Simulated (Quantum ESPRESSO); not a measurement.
# Angle-resolved view of bilayer T-SnS2, part 6 of 12

Wanted: the bands by layer, the work function or ionisation potential, and valence spectra of bilayer T-SnS2.

Quantum ESPRESSO 7.5; DFT, PBEsol, plane waves, ultrasoft GBRV pseudopotentials, scalar-relativistic (the session's first sound run).

So far. Step 2 (The crystal that the slab is cut from): At this level the gap is 1.33 eV on the k-mesh of the self-consistent run, which can miss the band edges. Step 5 (Planar potential and vacuum level): The two faces' values are one reading in the middle of a slightly sloping vacuum; the faces differ by about 0.06 eV.

### Step 8. With spin–orbit coupling: self-consistent run

This step: DFT, PBEsol, plane waves, norm-conserving PseudoDojo pseudopotentials, with spin-orbit coupling (Quantum ESPRESSO 7.5).

Spin–orbit coupling splits and shifts levels of heavy atoms, so the bands are solved again with spinors.

Contents of scf.in:

```
&control
  calculation = 'scf'
  prefix = 'pes'
  outdir = './tmp'
  pseudo_dir = './pp'
  tprnfor = .true.
/
&system
  ibrav = 0
  nat = 6
  ntyp = 2
  ecutwfc = 72.0
  ecutrho = 288.0
  occupations = 'smearing'
  nbnd = 68
  smearing = 'fd'
  degauss = 0.00147
  noncolin = .true.
  lspinorb = .true.
/
&electrons
  conv_thr = 6e-09
  mixing_beta = 0.3
  electron_maxstep = 120
  mixing_mode = 'local-TF'
/
ATOMIC_SPECIES
S 32.0600 S.upf
Sn 118.7100 Sn.upf
CELL_PARAMETERS angstrom
 3.624150320 0.000000000 0.000000000
 -1.812075160 3.138606250 0.000000000
 0.000000000 0.000000000 24.091538590
ATOMIC_POSITIONS crystal
S 0.333333330 0.666666670 0.677951530
Sn 0.666666670 0.333333330 0.616706850
S 0.000000000 0.000000000 0.555342440
S 0.666666670 0.333333330 0.444632440
Sn 0.333333330 0.666666670 0.383360250
S 0.000000000 0.000000000 0.322020940
K_POINTS automatic
12 12 1 0 0 0
```

Command:

```sh
> OMP_NUM_THREADS=1 mpirun -n 8 pw.x -nk 8 -in scf.in > scf.out
```

Log:

```text
[banner, memory and clock lines left out]
Program PWSCF v.7.5 starts

          URL

     Message from routine setup:
     using ibrav=0 with symmetry is DISCOURAGED, use correct ibrav instead

     G-vector sticks info

     bravais-lattice index     =            0
     lattice parameter (alat)  =       6.8487  a.u.
     unit-cell volume          =    1849.2864 (a.u.)^3
     number of atoms/cell      =            6
     number of atomic types    =            2
     number of electrons       =        52.00
     number of Kohn-Sham states=           68
     kinetic-energy cutoff     =      72.0000  Ry
     charge density cutoff     =     288.0000  Ry
     scf convergence threshold =      6.0E-09
     mixing beta               =       0.3000
     number of iterations used =            8  local-TF  mixing
     Exchange-correlation= PBESOL
                           (   1   4  10   8   0   0   0)
     Non magnetic calculation with spin-orbit

     celldm(1)=   6.848652  celldm(2)=   0.000000  celldm(3)=   0.000000
     celldm(4)=   0.000000  celldm(5)=   0.000000  celldm(6)=   0.000000

     crystal axes: (cart. coord. in units of alat)
               a(1) = (   1.000000   0.000000   0.000000 )
               a(2) = (  -0.500000   0.866025   0.000000 )
               a(3) = (   0.000000   0.000000   6.647500 )

     reciprocal axes: (cart. coord. in units 2 pi/alat)
               b(1) = (  1.000000  0.577350 -0.000000 )
               b(2) = (  0.000000  1.154701  0.000000 )
               b(3) = (  0.000000 -0.000000  0.150432 )

     PseudoPot. # 1 for S  read from file:
     ./pp/S.upf
     Pseudo is Norm-conserving + core correction, Zval =  6.0
     Generated using ONCVPSP code by D. R. Hamann
     Using radial grid of 1146 points, 10 beta functions with:
                l(1) =   0
                l(2) =   0
                l(3) =   1
                l(4) =   1
                l(5) =   1
                l(6) =   1
                l(7) =   2
                l(8) =   2
                l(9) =   2
               l(10) =   2

     PseudoPot. # 2 for Sn read from file:
     ./pp/Sn.upf
     Pseudo is Norm-conserving + core correction, Zval = 14.0
     Generated using ONCVPSP code by D. R. Hamann
     Using radial grid of 1648 points, 10 beta functions with:
                l(1) =   0
                l(2) =   0
                l(3) =   1
                l(4) =   1
                l(5) =   1
                l(6) =   1
                l(7) =   2
                l(8) =   2
                l(9) =   2
               l(10) =   2

     atomic species   valence    mass     pseudopotential
     S                 6.00    32.06000     S ( 1.00)
     Sn               14.00   118.71000     Sn( 1.00)

      6 Sym. Ops. (no inversion) found

   Cartesian axes

     site n.     atom                  positions (alat units)
         1        S      tau(   1) = (  -0.0000000   0.5773503   4.5066827  )
         2        Sn     tau(   2) = (   0.5000000   0.2886751   4.0995587  )
         3        S      tau(   3) = (   0.0000000   0.0000000   3.6916388  )
         4        S      tau(   4) = (   0.5000000   0.2886751   2.9556941  )
         5        Sn     tau(   5) = (  -0.0000000   0.5773503   2.5483872  )
         6        S      tau(   6) = (   0.0000000   0.0000000   2.1406341  )

     number of k points=    19  Fermi-Dirac smearing, width (Ry)=  0.0015
                       cart. coord. in units 2pi/alat
        k(    1) = (   0.0000000   0.0000000   0.0000000), wk =   0.0069444
        k(    2) = (   0.0000000   0.0962250   0.0000000), wk =   0.0416667
        k(    3) = (   0.0000000   0.1924501   0.0000000), wk =   0.0416667
        k(    4) = (   0.0000000   0.2886751   0.0000000), wk =   0.0416667
        k(    5) = (   0.0000000   0.3849002   0.0000000), wk =   0.0416667
        k(    6) = (   0.0000000   0.4811252   0.0000000), wk =   0.0416667
        k(    7) = (   0.0000000  -0.5773503   0.0000000), wk =   0.0208333
        k(    8) = (   0.0833333   0.1443376   0.0000000), wk =   0.0416667
        k(    9) = (   0.0833333   0.2405626   0.0000000), wk =   0.0833333
        k(   10) = (   0.0833333   0.3367877   0.0000000), wk =   0.0833333
        k(   11) = (   0.0833333   0.4330127   0.0000000), wk =   0.0833333
        k(   12) = (   0.0833333   0.5292377   0.0000000), wk =   0.0833333
        k(   13) = (   0.1666667   0.2886751   0.0000000), wk =   0.0416667
        k(   14) = (   0.1666667   0.3849002   0.0000000), wk =   0.0833333
        k(   15) = (   0.1666667   0.4811252   0.0000000), wk =   0.0833333
        k(   16) = (   0.1666667   0.5773503   0.0000000), wk =   0.0416667
        k(   17) = (   0.2500000   0.4330127   0.0000000), wk =   0.0416667
        k(   18) = (   0.2500000   0.5292377   0.0000000), wk =   0.0833333
        k(   19) = (   0.3333333   0.5773503   0.0000000), wk =   0.0138889

     Dense  grid:   152783 G-vectors     FFT dimensions: (  40,  40, 250)

     Initial potential from superposition of free atoms

     starting charge      51.9970, renormalised to      52.0000

     negative rho (up, down):  3.239E-05 0.000E+00
     Starting wfcs are   68 randomized atomic wfcs

     per-process dynamical memory:   381.3 Mb

     Self-consistent Calculation

     iteration #  1     ecut=    72.00 Ry     beta= 0.30
     Davidson diagonalization with overlap
     ethr =  1.00E-02,  avg # of iterations =  4.3

     Threshold (ethr) on eigenvalues was too large:
     Diagonalizing with lowered threshold

     Davidson diagonalization with overlap
     ethr =  4.62E-04,  avg # of iterations =  1.7

     total energy              =    -402.70988274 Ry
     estimated scf accuracy    <       0.23255832 Ry

     iteration #  2     ecut=    72.00 Ry     beta= 0.30
     Davidson diagonalization with overlap
     ethr =  4.47E-04,  avg # of iterations =  1.0

     negative rho (up, down):  3.006E-06 0.000E+00

     total energy              =    -402.65467011 Ry
     estimated scf accuracy    <       0.12847271 Ry

     iteration #  3     ecut=    72.00 Ry     beta= 0.30
     Davidson diagonalization with overlap
     ethr =  2.47E-04,  avg # of iterations =  3.3

     total energy              =    -402.67586684 Ry
     estimated scf accuracy    <       0.00336339 Ry

     iteration #  4     ecut=    72.00 Ry     beta= 0.30
     Davidson diagonalization with overlap
     ethr =  6.47E-06,  avg # of iterations = 10.5

     total energy              =    -402.67564901 Ry
     estimated scf accuracy    <       0.00132046 Ry

     iteration #  5     ecut=    72.00 Ry     beta= 0.30
[...]
Davidson diagonalization with overlap
     ethr =  4.94E-08,  avg # of iterations =  2.0

     negative rho (up, down):  4.051E-05 0.000E+00

     total energy              =    -402.67582724 Ry
     estimated scf accuracy    <       0.00000412 Ry

     iteration # 10     ecut=    72.00 Ry     beta= 0.30
     Davidson diagonalization with overlap
     ethr =  7.92E-09,  avg # of iterations =  2.0

     negative rho (up, down):  9.937E-05 0.000E+00

     total energy              =    -402.67582733 Ry
     estimated scf accuracy    <       0.00000331 Ry

     iteration # 11     ecut=    72.00 Ry     beta= 0.30
     Davidson diagonalization with overlap
     ethr =  6.36E-09,  avg # of iterations =  2.0

     negative rho (up, down):  1.475E-04 0.000E+00

     total energy              =    -402.67582838 Ry
     estimated scf accuracy    <       0.00000143 Ry

     iteration # 12     ecut=    72.00 Ry     beta= 0.30
     Davidson diagonalization with overlap
     ethr =  2.75E-09,  avg # of iterations =  2.0

     negative rho (up, down):  7.074E-05 0.000E+00

     total energy              =    -402.67582780 Ry
     estimated scf accuracy    <       0.00000064 Ry

     iteration # 13     ecut=    72.00 Ry     beta= 0.30
     Davidson diagonalization with overlap
     ethr =  1.24E-09,  avg # of iterations =  2.0

     negative rho (up, down):  4.136E-06 0.000E+00

     total energy              =    -402.67582733 Ry
     estimated scf accuracy    <       0.00000061 Ry

     iteration # 14     ecut=    72.00 Ry     beta= 0.30
     Davidson diagonalization with overlap
     ethr =  1.17E-09,  avg # of iterations =  2.0

     negative rho (up, down):  9.439E-06 0.000E+00

     total energy              =    -402.67582742 Ry
     estimated scf accuracy    <       0.00000021 Ry

     iteration # 15     ecut=    72.00 Ry     beta= 0.30
     Davidson diagonalization with overlap
     ethr =  4.06E-10,  avg # of iterations =  2.0

     total energy              =    -402.67582742 Ry
     estimated scf accuracy    <       0.00000004 Ry

     iteration # 16     ecut=    72.00 Ry     beta= 0.30
     Davidson diagonalization with overlap
     ethr =  7.38E-11,  avg # of iterations =  2.0

     negative rho (up, down):  4.910E-07 0.000E+00

     total energy              =    -402.67582746 Ry
     estimated scf accuracy    <          8.2E-09 Ry

     iteration # 17     ecut=    72.00 Ry     beta= 0.30
     Davidson diagonalization with overlap
     ethr =  1.57E-11,  avg # of iterations =  2.0

     End of self-consistent calculation

          k = 0.0000 0.0000 0.0000 ( 19143 PWs)   bands (ev):

   -21.5411 -21.5411 -21.5061 -21.5061 -21.5055 -21.5055 -21.4696 -21.4696
   -20.5258 -20.5258 -20.4903 -20.4903 -20.4734 -20.4734 -20.4666 -20.4666
   -20.4370 -20.4370 -20.4302 -20.4302 -13.9654 -13.9654 -13.8049 -13.8049
   -12.1969 -12.1969 -11.8852 -11.8852  -5.6676  -5.6676  -4.8926  -4.8926
    -1.6990  -1.6990  -0.8351  -0.8351  -0.7434  -0.7434  -0.7002  -0.7002
    -0.5670  -0.5670  -0.4838  -0.4838  -0.3776  -0.3776  -0.3270  -0.3270
    -0.2607  -0.2607  -0.2144  -0.2144   2.1257   2.1257   2.8934   2.8934
     3.5070   3.5070   3.6138   3.6138   4.9928   4.9928   5.0911   5.0911
     5.3731   5.3731   5.4819   5.4819

          k = 0.0000 0.0962 0.0000 ( 19062 PWs)   bands (ev):

   -21.5402 -21.5402 -21.5067 -21.5067 -21.5047 -21.5047 -21.4701 -21.4701
   -20.5245 -20.5245 -20.4891 -20.4890 -20.4759 -20.4759 -20.4653 -20.4653
   -20.4396 -20.4396 -20.4289 -20.4289 -13.8851 -13.8850 -13.7250 -13.7250
   -12.1330 -12.1330 -11.8262 -11.8261  -5.6463  -5.6462  -4.9385  -4.9384
    -1.7582  -1.7569  -1.3687  -1.3592  -1.2221  -1.2181  -1.0052  -1.0009
    -0.8800  -0.8788  -0.7361  -0.7339  -0.5591  -0.5585  -0.3349  -0.3316
    -0.2950  -0.2926  -0.1545  -0.1542   2.5180   2.5193   2.9884   2.9926
     3.9071   3.9155   4.0294   4.0299   5.0397   5.0448   5.1106   5.1124
     5.4639   5.4647   5.5457   5.5467

          k = 0.0000 0.1925 0.0000 ( 19048 PWs)   bands (ev):

[...]
5.8397   5.8403   5.9450   5.9490

          k = 0.0000 0.2887 0.0000 ( 19056 PWs)   bands (ev):

[...]
6.1972   6.2145   6.3855   6.3890

          k = 0.0000 0.3849 0.0000 ( 19094 PWs)   bands (ev):

[...]
6.2245   6.2380   6.5279   6.5304

          k = 0.0000 0.4811 0.0000 ( 19100 PWs)   bands (ev):

[...]
6.1379   6.1523   6.4066   6.4372

          k = 0.0000-0.5774 0.0000 ( 19094 PWs)   bands (ev):

[...]
6.0842   6.0842   6.2650   6.2650

          k = 0.0833 0.1443 0.0000 ( 19073 PWs)   bands (ev):

[...]
5.7283   5.8217   5.8494   5.8989

          k = 0.0833 0.2406 0.0000 ( 19076 PWs)   bands (ev):

[...]
6.0772   6.1161   6.2192   6.3516

          k = 0.0833 0.3368 0.0000 ( 19086 PWs)   bands (ev):

[...]
6.2331   6.2849   6.4522   6.5453

          k = 0.0833 0.4330 0.0000 ( 19110 PWs)   bands (ev):

[...]
6.2477   6.3143   6.4309   6.5191

          k = 0.0833 0.5292 0.0000 ( 19091 PWs)   bands (ev):

[...]
6.2353   6.2739   6.3158   6.4736

          k = 0.1667 0.2887 0.0000 ( 19079 PWs)   bands (ev):

[...]
6.1660   6.2076   6.4919   6.5891

          k = 0.1667 0.3849 0.0000 ( 19080 PWs)   bands (ev):

[...]
6.4929   6.5471   6.5723   6.6873

          k = 0.1667 0.4811 0.0000 ( 19074 PWs)   bands (ev):

[...]
6.3195   6.3570   6.5756   6.7224

          k = 0.1667 0.5774 0.0000 ( 19062 PWs)   bands (ev):

[...]
6.1792   6.2451   6.5567   6.7601

          k = 0.2500 0.4330 0.0000 ( 19049 PWs)   bands (ev):

[...]
6.7920   6.8001   6.9213   6.9358

          k = 0.2500 0.5292 0.0000 ( 19057 PWs)   bands (ev):

[...]
6.9939   7.0045   7.1176   7.1852

          k = 0.3333 0.5774 0.0000 ( 19023 PWs)   bands (ev):

   -21.5280 -21.5280 -21.5180 -21.5180 -21.4926 -21.4923 -21.4815 -21.4814
   -20.5152 -20.5151 -20.5054 -20.5054 -20.4790 -20.4787 -20.4700 -20.4695
   -20.4407 -20.4407 -20.4045 -20.4044 -11.4249 -11.4064 -11.3979 -11.3790
   -11.3671 -11.3478 -11.3311 -11.3122  -7.3012  -7.3011  -7.2637  -7.2635
    -4.2099  -4.1936  -4.1261  -4.0332  -4.0168  -3.9871  -3.7798  -3.7667
    -3.5458  -3.4778  -3.4747  -3.4415  -1.3443  -1.3302  -0.9997  -0.9900
    -0.9826  -0.9744  -0.5619  -0.5526   2.4383   2.4409   2.5319   2.5342
     5.4387   5.4727   5.6303   5.7789   5.8456   5.9351   6.4121   6.4442
     7.3917   7.4146   7.4906   7.4943

     the Fermi energy is     0.3354 ev

!    total energy              =    -402.67582746 Ry
     estimated scf accuracy    <          7.9E-10 Ry
     smearing contrib. (-TS)   =      -0.00000000 Ry
     internal energy E=F+TS    =    -402.67582746 Ry

     The total energy is F=E-TS. E is the sum of the following terms:
     one-electron contribution =   -2168.75290507 Ry
     hartree contribution      =    1100.37693907 Ry
     xc contribution           =    -112.56957990 Ry
     ewald contribution        =     778.26971844 Ry

     convergence has been achieved in  17 iterations

     Forces acting on atoms (cartesian axes, Ry/au):

     atom    1 type  1   force =     0.00000000    0.00000000    0.00412951
     atom    2 type  2   force =     0.00000000    0.00000000    0.00262573
     atom    3 type  1   force =     0.00000000   -0.00000000   -0.00089006
     atom    4 type  1   force =     0.00000000    0.00000000    0.00102950
     atom    5 type  2   force =     0.00000000    0.00000000   -0.00276792
     atom    6 type  1   force =     0.00000000   -0.00000000   -0.00412675

     Total force =     0.007106     Total SCF correction =     0.000061

     XML data file, charge density, pseudopotentials, collected wavefunctions

                                        0.00s GPU  (     178 calls)
```

The job ended after 4.4 min (8 MPI ranks of Arm Neoverse V2, shared host).

Numbers from this step:

| Item | Value |
| --- | --- |
| free energy | -5478.6837 eV |
| Fermi energy | 0.3354 eV |
| gap on the k-mesh | 1.351 eV |

### Step 9. With spin–orbit coupling: planar potential

pp.x writes the bare plus Hartree potential and average.x takes its planar mean, whose flat part in the vacuum is the vacuum level.

Contents of pp.in:

```
&inputpp
  prefix = 'pes'
  outdir = './tmp'
  filplot = 'v.dat'
  plot_num = 11
/
```

Contents of average.in:

```
1
v.dat
1.0
400
3
3.779
```

Command:

```sh
> OMP_NUM_THREADS=1 pp.x -in pp.in > pp.out
> OMP_NUM_THREADS=1 average.x < average.in > average.out
```

Log:

```text
[banner, memory and clock lines left out]
Program POST-PROC v.7.5 starts

          URL

     ./tmp/pes.save/

     IMPORTANT: XC functional enforced from input :
     Exchange-correlation= PBESOL
                           (   1   4  10   8   0   0   0)
     Any further DFT definition will be discarded
     Please, verify this is what you really want

     G-vector sticks info

     Calling punch_plot, plot_num =  11
     Writing data to file  v.dat
     Message from routine chdens:
     namelist plot not found or invalid, exiting
```

It took 1.6 s on 1 MPI rank.

This step gave:

* ionisation potential, upper face: 6.647 eV
* upper vacuum level less the lowest empty level (Kohn–Sham affinity): 5.296 eV
* ionisation potential, lower face: 6.647 eV

The planar mean, electrostatic potential oscillates, so the rows of the table below give means over windows of 1.84 Å about each position, cut where the curve ends. Its maxima inside the range that stand out by 2 % of the span (Å: eV): 8.4: -4.47, 10.1: -4.51, 12.0: 5.48, 14.0: -4.52, 15.7: -4.54. Its minima: 7.8: -9.18, 9.2: -12.7, 10.7: -9.25, 13.4: -9.28, 14.9: -12.7, 16.3: -9.23.

From the valence-band maximum. Planar mean, electrostatic potential against z; means over each step:

```csv
z (Å),"planar mean, electrostatic potential (eV)"
0.92,6.65
2.76,6.65
4.60,6.65
6.44,4.74
8.28,-7.59
10.12,-7.96
11.96,2.91
13.80,-7.09
15.64,-8.34
17.48,3.62
19.32,6.62
21.16,6.64
23.00,6.64
```

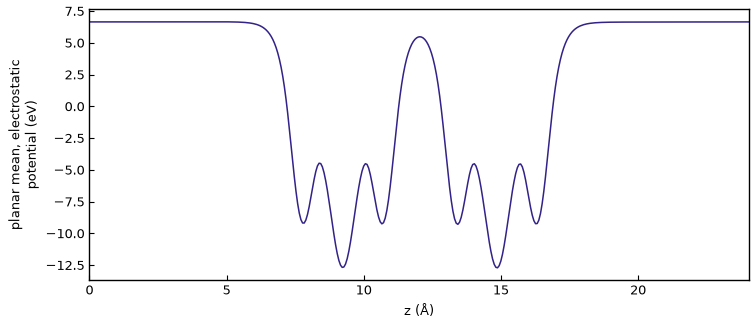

Planar mean, electrostatic potential, plotted against z.

The two faces' values are one reading in the middle of a slightly sloping vacuum; the faces differ by about 0.06 eV.

[end of part 6 of 12]

[Logs are printed without paths, hosts, clocks, repeated set-up lines and the standing remarks that a program may print on its own settings, such as how far it seeks lower states.]

[Hosts, paths, dates, database ids (printed as entryN), source tags and the programs' standing remarks are cut or masked in the printed files.]

[Maps of the electrostatic potential energy from the unnamed code leave out the sawtooth potential of an applied field or a dipole correction, so their vacuum need not be flat; work functions include it.]
